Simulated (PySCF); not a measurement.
# NO (nitric oxide): UBHLYP/def2-TZVPPD

Aim: the energy change on altering one bond length of NO (nitric oxide) at UBHLYP/def2-TZVPPD, from 2 runs. The job is set up through a Python script.

Program for the calculation: PySCF 2.14.0.

3 further runs of the same task are left out: 1 that didn't finish, 2 set aside as unsound or not needed. Runs told in other sessions of the task aren't counted.

**Experimental background.**

Nitric oxide is a stable gaseous radical with a regular $^2\Pi$ ground state, the $^2\Pi_{1/2}$ component lying below $^2\Pi_{3/2}$ [1]. Its electric dipole moment is small, $0.15872 \pm 0.00002$ D, a value quoted from earlier work [1].

The rotational and fine-structure constants come from high-resolution spectroscopy, with $1\sigma$ uncertainties. A joint fit to several isotopologues gives $Y_{01} = 51111.1842 \pm 0.0011$ MHz for $^{14}$N$^{16}$O [1]. This Dunham coefficient is close to, but not identical with, the Born–Oppenheimer equilibrium rotational constant. The same fit gives an equilibrium spin-orbit constant of $3695477.03 \pm 0.21$ MHz [1]. For $^{14}$N$^{18}$O in its vibrational ground state, terahertz measurements at room temperature on gas enriched to 97% in $^{18}$O give $3691991.767 \pm 0.053$ MHz [1]. The two differ by about 3485 MHz, mostly because the second is averaged over zero-point vibration; a calculation at the equilibrium bond length is therefore better compared with the first.

The magnetic hyperfine constants of $^{14}$N, measured in $^{14}$N$^{18}$O ($v=0$), are $a = 84.214 \pm 0.039$ MHz for the nuclear spin-orbital term, $b_F = 22.425 \pm 0.14$ MHz for the Fermi contact term, and $c = -58.871 \pm 0.2$ MHz and $d = 112.585 \pm 0.011$ MHz for the dipolar terms [1]. For $^{17}$O, the joint fit gives $a = -173.0583 \pm 0.01$ MHz, $b_F = -35.460 \pm 0.11$ MHz, $c = 92.871 \pm 0.17$ MHz and $d = -206.1216 \pm 0.007$ MHz [1]. All four signs are reversed between the nuclei, as their magnetic moments have opposite signs.

The quadrupole coupling constants of $^{14}$N in $^{14}$N$^{18}$O are $eQq_1 = -1.837 \pm 0.027$ MHz (axial) and $eQq_2 = 23.76 \pm 0.74$ MHz (perpendicular) [1]. The corresponding $^{17}$O values are $-1.425 \pm 0.047$ MHz and $-30.02 \pm 1.6$ MHz [1].

At the nitrogen K-edge, the static soft X-ray absorption spectrum of the gas, recorded with a high-harmonic source, has a strong peak at 399.8 eV and weak peaks around 407.5 eV [2]. They are assigned, with the help of ab initio calculations, to excitation of a nitrogen 1s electron into the $2\pi$ orbital and into Rydberg orbitals, respectively [2]. The measured spectrum agrees well with a synchrotron reference [2].

Sources

[1] "Terahertz spectroscopy of N$^{18}$O and isotopic invariant fit of several nitric oxide isotopologs" (2014, arXiv:1412.4974)
[2] "Real-time observation of electronic, vibrational, and rotational dynamics in nitric oxide with attosecond soft X-ray pulses at 400 eV" (2019, arXiv:1904.10456)

This is context; the session makes no direct comparison.

### 1 The structure to begin with

NO has 2 atoms, charge 0, and is taken as a doublet. SMILES: `[N]=O`. The coordinates come from a GFN2-xTB relaxation.

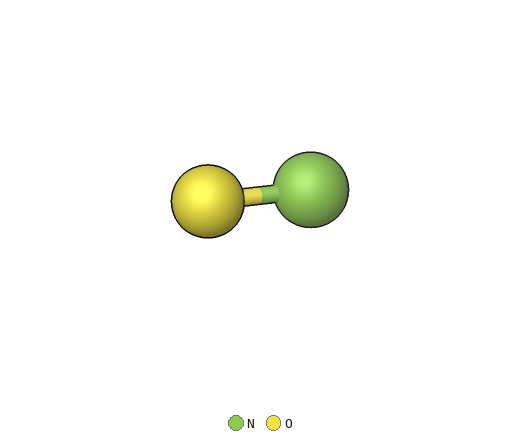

Viewed from a chosen angle; nitrogen green, oxygen yellow.

### 2 A single-point energy at UBHLYP/def2-TZVPPD

calc.py

```python
from pyscf import gto, dft

mol = gto.M(
    atom='''
N       -0.490230       0.179450      -0.247330
O        0.490230      -0.179450       0.247330
''',
    verbose=3,
    spin=1,
    basis='def2-tzvppd',
    max_memory=1860,
)

mf = dft.UKS(mol)
mf.xc = 'bhandhlyp'
mf.conv_tol = 1e-10
mf.grids.level = 5
mf.kernel()
if not mf.converged:
    mf = mf.newton().run(mf.mo_coeff, mf.mo_occ)

etot = mf.e_tot
print('Final energy', etot)
```

Command:

```sh
OMP_NUM_THREADS=1 python calc.py
```

The program printed:

```text
WARN: HOMO -0.11033450579416 >= LUMO -0.110334505794162

converged SCF energy = -129.878320476522  <S^2> = 0.75648042  2S+1 = 2.00647
Final energy -129.8783204765217
```

Run time: 7.2 s. Hardware: 1 thread of Intel Xeon Platinum 8375C at 2.90GHz (Ice Lake), shared host; peak memory 0.36 GiB.

### 3 The distorted shape

calc.py

```python
from pyscf import gto, dft

mol = gto.M(
    atom='''
N   -1.274595   0.466569  -0.643057
O    0.490230  -0.179450   0.247330
''',
    spin=1,
    max_memory=1860,
    verbose=3,
    basis='def2-tzvppd',
)

mf = dft.UKS(mol)
mf.xc = 'bhandhlyp'
mf.grids.level = 5
mf.conv_tol = 1e-10
mf.kernel()
if not mf.converged:
    mf = mf.newton().run(mf.mo_coeff, mf.mo_occ)

e_final = mf.e_tot
print('E(%s) = %.9f' % ('BHLYP', e_final))
```

Command:

```sh
OMP_NUM_THREADS=1 python calc.py
```

The program printed:

```text
WARN: HOMO -0.197610857955318 >= LUMO -0.197610857955316

converged SCF energy = -129.678444366685  <S^2> = 2.4889441  2S+1 = 3.3099511
E(BHLYP) = -129.678444367
```

Wall time 8.7 s (1 thread of Intel Xeon Platinum 8375C at 2.90GHz (Ice Lake), shared host); peak memory 0.36 GiB.

### 4 Outcome

At UBHLYP/def2-TZVPPD:

```
                                                         quantity          value
                                        first shape: total energy  -129.87832 Eh
                                       first shape: dipole moment         0.04 D
                  first shape: HOMO energy (highest over α and β)       -8.44 eV
                   first shape: LUMO energy (lowest over α and β)       -1.34 eV
                                                first shape: ⟨S²⟩          0.756
                                    distorted shape: total energy  -129.67844 Eh
                                   distorted shape: dipole moment         0.48 D
              distorted shape: HOMO energy (highest over α and β)      -11.03 eV
               distorted shape: LUMO energy (lowest over α and β)       -2.39 eV
                                            distorted shape: ⟨S²⟩          2.489
energy change with the N1–O2 bond stretched from 1.155 to 2.080 Å       5.439 eV
```

What this shows: With the N1–O2 bond stretched from 1.155 to 2.080 Å the energy rises by 5.44 eV (125 kcal/mol). The first shape isn't relaxed at this level, so the change isn't measured from a minimum. ⟨S²⟩ (distorted shape) is 2.49 where a pure doublet has 0.75: the reference is spin-contaminated.
